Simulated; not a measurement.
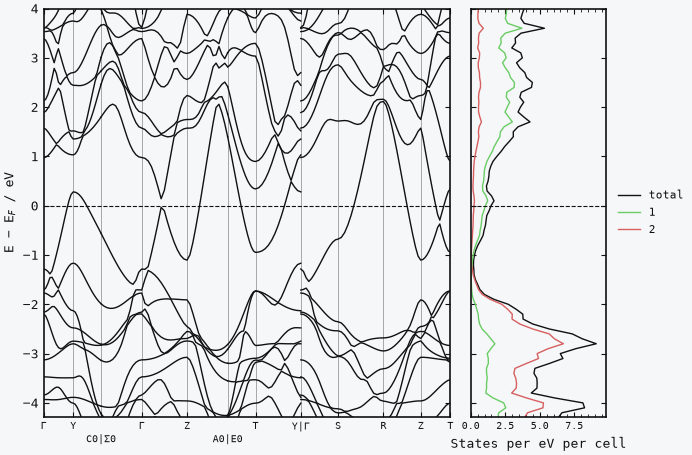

Band structure and density of states. Energies are counted from the Fermi level. The partial curves are projected on Löwdin-orthogonalised atomic shells.

Structure: CaZr2N3, space group Cmmm (No. 65), 6 atoms in the cell; a = 5.80 Å, b = 5.80 Å, c = 3.48 Å, α = 90.00°, β = 90.00°, γ = 133.20°.

DFT PBE, scalar-relativistic, plane waves, PAW, no spin polarisation, 10×10×12 k mesh.

Q: The numbered curves are projections. Which is which? The candidates: N 2p, Zr 4d.

A: 1 is Zr 4d; 2 is N 2p.

Q: Metal, semiconductor or insulator?

A: A metal: 2 bands cross the Fermi level along this path.

The structure is an invented one, so it need not be a known or stable phase. The electron count is odd and the run has no spin polarisation, so a magnetic state may lie lower.

Run time: the PBE single point behind this (6 atoms in its input) took 3.9 min of wall time on one thread of AMD EPYC 7R43 (Zen 3), with a peak memory of 1 GiB. The host was shared, so the time is rough. The program was a development build.
